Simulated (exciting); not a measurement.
# Core excitons at the I L₃ edge of AgI, part 3 of 3

Aim: the I L₃ absorption edge of AgI with the electron–hole interaction treated explicitly, and what each term of the kernel does.

exciting sodium; X-ray absorption, core-level Bethe-Salpeter equation, exchange and statically screened direct term, Tamm-Dancoff, all-electron LAPW+lo PBE.

So far. Step 6 (Exchange alone): Maxima (height): 11.0 eV (0.94) and 18.0 eV (0.85). The spectrum is that of the independent-particle run within 1 %. Step 7 (A changed run): The input has a fault: far too few conduction bands in the BSE. Against the singlet run the r.m.s. difference is 92 %. The highest maximum lies at 2.9 eV (0.25), against 9.1 eV (1.00). Transitions to the missing bands are absent and can't mix into the lines that are left.

The database entry behind the starting cell differs from later determinations by our own check (about 0.3 % short), so it need not match the best structure at ambient conditions.

## 8. Coarser mesh

Changed against the first singlet run: k mesh from 4×4×4 to 2×2×2.

input.xml

```
<input>
  <title>AgI</title>
  <structure speciespath="." autormt="false" epslat="1.0e-5">
    <crystal>
      <basevect>0.0000000000 6.1160986012 6.1160986012</basevect>
      <basevect>6.1160986012 0.0000000000 6.1160986012</basevect>
      <basevect>6.1160986012 6.1160986012 0.0000000000</basevect>
    </crystal>
    <species speciesfile="I.xml" rmt="2.300">
      <atom coord="0.7500000000 0.7500000000 0.7500000000"/>
    </species>
    <species speciesfile="Ag.xml" rmt="2.300">
      <atom coord="0.0000000000 0.0000000000 0.0000000000"/>
    </species>
  </structure>
  <groundstate do="skip" xctype="GGA_PBE" ngridk="4 4 4" rgkmax="7" gmaxvr="14" nempty="8" swidth="0.001" maxscl="100" epsengy="1e-5"/>
  <xs xstype="BSE" ngridk="2 2 2" ngridq="2 2 2" vkloff="0.097 0.273 0.493" rgkmax="7" nempty="29" gqmax="3" lmaxapwwf="5" lmaxemat="3" broad="0.05659" tevout="true">
    <energywindow intv="163.957 165.574" points="439"/>
    <screening screentype="full" nempty="50"/>
    <BSE xas="true" xasspecies="1" xasatom="1" xasedge="L3" bsetype="singlet" nstlxas="1 25"/>
    <qpointset>
      <qpoint>0 0 0</qpoint>
    </qpointset>
    <plan>
      <doonly task="xsgeneigvec"/>
      <doonly task="writepmatxs"/>
      <doonly task="scrgeneigvec"/>
      <doonly task="scrwritepmat"/>
      <doonly task="screen"/>
      <doonly task="scrcoulint"/>
    </plan>
  </xs>
</input>
```

input.xml for the exchange start (cutoff and plan only)

```
  gqmax="2"
  <plan>
    <doonly task="exccoulint"/>
  </plan>
```

input.xml for the last start (plan only)

```
  <plan>
    <doonly task="bse"/>
  </plan>
```

Command:

```bash
$ OMP_NUM_THREADS=1 mpirun -n 4 exciting
$ OMP_NUM_THREADS=1 mpirun -n 4 exciting
$ OMP_NUM_THREADS=4 exciting
```

Numbers of over 12 decimals in the logs are rounded to 6 here.

What it wrote:

```text
| EXCITING SODIUM started for task xsgeneigvec ( 301)                          =
One-shot GS runs for BSE calculations
One-shot GS runs for k+qmt/2 grids
Info(xsgeneigvec): Generating eigenvectors for Q-point      1
Info(xsgeneigvec): Generation of eigenvectors finished
| EXCITING SODIUM started for task writepmatxs ( 320)                          =
Info(writepmatxs): Momentum matrix elements finished
| EXCITING SODIUM started for task scrgeneigvec ( 401)                         =
One-shot GS runs for BSE calculations
One-shot GS runs for k+qmt/2 grids
[...]
Info(setup_bse_block): Setting up RR part of hamiltonian
Info(setup_bse_block): Singlet spin state
Info(bse): Diagonalizing RR Hamiltonian (TDA)
Info(bse): Invoking Lapack routine ZHEEVR
       800 eigen solutions found in the interval:
         i1=       1 i2=     800
Info(bse): Writing excition energies and oscillator strengths to text file.
Info(makespectrum_dist): Making spectrum using formula for coupling with time reversed AR basis.
Info(makespectrum_dist): Using formalism for vanishing momentum transfer.
Info(writederived): Writing quantities derived from the macroscopic dielectric function.
Info(bselauncher): Spectrum finished for iqmt=  1
Info(bselauncher): All done for BSE type singlet
```

Run time: 75 s. Hardware: 4 MPI ranks of Arm Neoverse V1, shared host.

These settings are cheaper. Against the singlet run the r.m.s. difference is 4 %. The highest maximum lies at 8.7 eV (0.99), against 9.1 eV (1.00). The first bright state moves from -0.01 to 0.02 eV. The lowest bare transition of this run lies at 1.39 eV, against 0.54. A coarse mesh samples few band energies, and it inflates the long-range part of the attraction.

| E (eV) | first run | this run |
| --- | --- | --- |
| -10.0 | 0.03 | 0.03 |
| -9.0 | 0.03 | 0.03 |
| -8.0 | 0.04 | 0.04 |
| -7.0 | 0.04 | 0.04 |
| -6.0 | 0.05 | 0.05 |
| -5.0 | 0.06 | 0.06 |
| -4.0 | 0.08 | 0.08 |
| -3.0 | 0.10 | 0.10 |
| -2.0 | 0.14 | 0.14 |
| -1.0 | 0.20 | 0.21 |
| 0.0 | 0.32 | 0.32 |
| 1.0 | 0.47 | 0.47 |
| 2.0 | 0.60 | 0.61 |
| 3.0 | 0.70 | 0.73 |
| 4.0 | 0.76 | 0.78 |
| 5.0 | 0.76 | 0.75 |
| 6.0 | 0.78 | 0.77 |
| 7.0 | 0.86 | 0.85 |
| 8.0 | 0.94 | 0.96 |
| 9.0 | 1.00 | 0.99 |
| 10.0 | 0.97 | 0.95 |
| 11.0 | 0.91 | 0.92 |
| 12.0 | 0.85 | 0.88 |
| 13.0 | 0.80 | 0.81 |
| 14.0 | 0.74 | 0.75 |
| 15.0 | 0.72 | 0.72 |
| 16.0 | 0.72 | 0.72 |
| 17.0 | 0.73 | 0.69 |
| 18.0 | 0.70 | 0.65 |
| 19.0 | 0.64 | 0.64 |
| 20.0 | 0.62 | 0.70 |
| 21.0 | 0.66 | 0.74 |

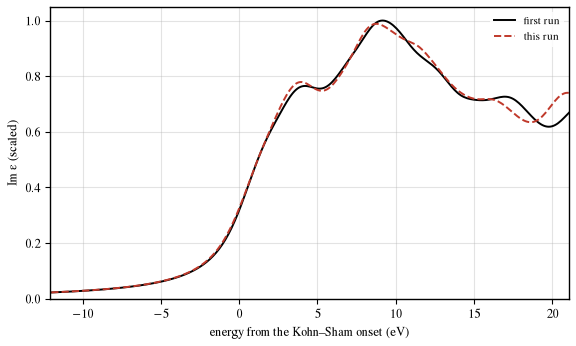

This run beside the first singlet run.

## 9. The levels of theory side by side

| level | curve passes 0.15 (eV) | highest maximum (eV) | its height |
| --- | --- | --- | --- |
| IP | 0.6 | 11.0 | 0.94 |
| RPA | 0.6 | 11.0 | 0.94 |
| singlet | -1.7 | 9.1 | 1.00 |

```csv
E (eV),IP,RPA,singlet
-10.0,0.02,0.02,0.03
-9.0,0.02,0.02,0.03
-8.0,0.03,0.03,0.04
-7.0,0.03,0.03,0.04
-6.0,0.03,0.03,0.05
-5.0,0.04,0.04,0.06
-4.0,0.05,0.05,0.08
-3.0,0.05,0.05,0.10
-2.0,0.07,0.07,0.14
-1.0,0.09,0.09,0.20
0.0,0.12,0.12,0.32
1.0,0.18,0.18,0.47
2.0,0.27,0.27,0.60
3.0,0.36,0.36,0.70
4.0,0.46,0.46,0.76
5.0,0.54,0.54,0.76
6.0,0.56,0.56,0.78
7.0,0.60,0.60,0.86
8.0,0.67,0.67,0.94
9.0,0.78,0.78,1.00
10.0,0.89,0.89,0.97
11.0,0.94,0.94,0.91
12.0,0.93,0.93,0.85
13.0,0.92,0.92,0.80
14.0,0.89,0.89,0.74
15.0,0.83,0.83,0.72
16.0,0.81,0.81,0.72
17.0,0.83,0.83,0.73
18.0,0.85,0.85,0.70
19.0,0.82,0.82,0.64
20.0,0.78,0.78,0.62
21.0,0.79,0.79,0.66
```

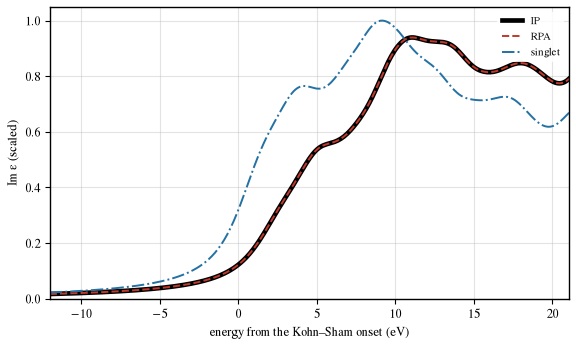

The spectrum at each level.

## 10. Summary of results

```json
{
  "absorber and edge": "I L₃, atom 1",
  "surroundings": "4 Ag at 2.80 Å (tetrahedral, site symmetry -43m)",
  "first bright state": "-0.01 eV from the Kohn–Sham onset, on this mesh",
  "highest maximum": "9.1 eV",
  "cost of the BSE run": "14 min on 4 MPI ranks of Arm Neoverse V1, shared host; the last task ran on as many threads"
}
```

Is a core exciton bound? Undecided on this mesh: the first bright state (over 5 % of the brightest) lies at -0.01 eV from the Kohn–Sham onset and at -0.55 eV from the lowest bare transition of its own mesh. Exchange alone changes the independent-particle spectrum by 0.0 % r.m.s. Binding energies aren't converged on 64 k points, and fine structure above the first lines is partly noise of the mesh. The kernel cutoff is low for a compact core orbital, so the effect of exchange is a lower bound. The zero comes from the unshifted 4×4×4 ground-state mesh; it is exact only where the band minimum lies on that mesh. The conduction states carry no spin here, so the exchange coupling to the spinor core hole is only partly held. This core level is treated alone, with no coupling to its spin–orbit partner. The Kohn–Sham onset, 4474 eV, is no photon energy (tabulated edge of the element: 4557 eV): the scale needs a rigid shift. Bands and screening come from semilocal DFT, whose small gap overscreens. Vibrations and energy-dependent lifetimes are left out. The structure is a published determination, not relaxed.

[Banner, clock and machine lines of the logs are left out without a mark of their own.]

[Logs are printed without paths, hosts, clocks, repeated set-up lines and the standing remarks that a program may print on its own settings, such as how far it seeks lower states.]

[Hosts, paths, dates, database ids (printed as entryN), source tags and the programs' standing remarks are cut or masked in the printed files.]
